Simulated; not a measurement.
# Bands of BN along high-symmetry lines

BN (space group Fmm2, No. 42), a = 2.490 Å, b = 6.495 Å and c = 4.306 Å. The bands below were calculated with the LDA functional (a plane-wave cutoff of 1143 eV and 10 × 10 × 10 k-points). Dots are the computed points. Zero is the top of the valence band.

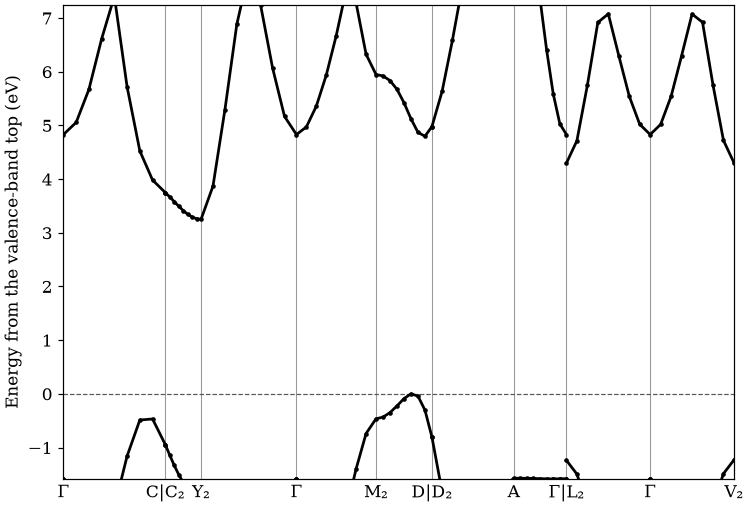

## Questions

1. Where on the path is the highest filled state?
2. Where is the bottom of the conduction band?
3. Is the gap on this path direct, and how large is it?

## Answers

1. Between D and M₂ (about 38 % of the way from D).
2. At Y₂.
3. Indirect, 3.25 eV; the smallest vertical gap is 4.45 eV.

LDA as a rule gives too small a gap, so the measured one is probably larger. BN normally takes another structure (P6₃/mmc).

Run times and hardware (LDA, BN, 2 atoms, k-mesh 10×10×10, cutoff 1142.9 eV), all on 4 threads of Arm Neoverse V2, shared host:

| run | dense mesh | wall time |
| --- | --- | --- |
| relaxation of atoms | – | 6.4 s |
| SCF, dense-mesh levels and bands, from a saved state | 8×8×8 | 5.1 s |
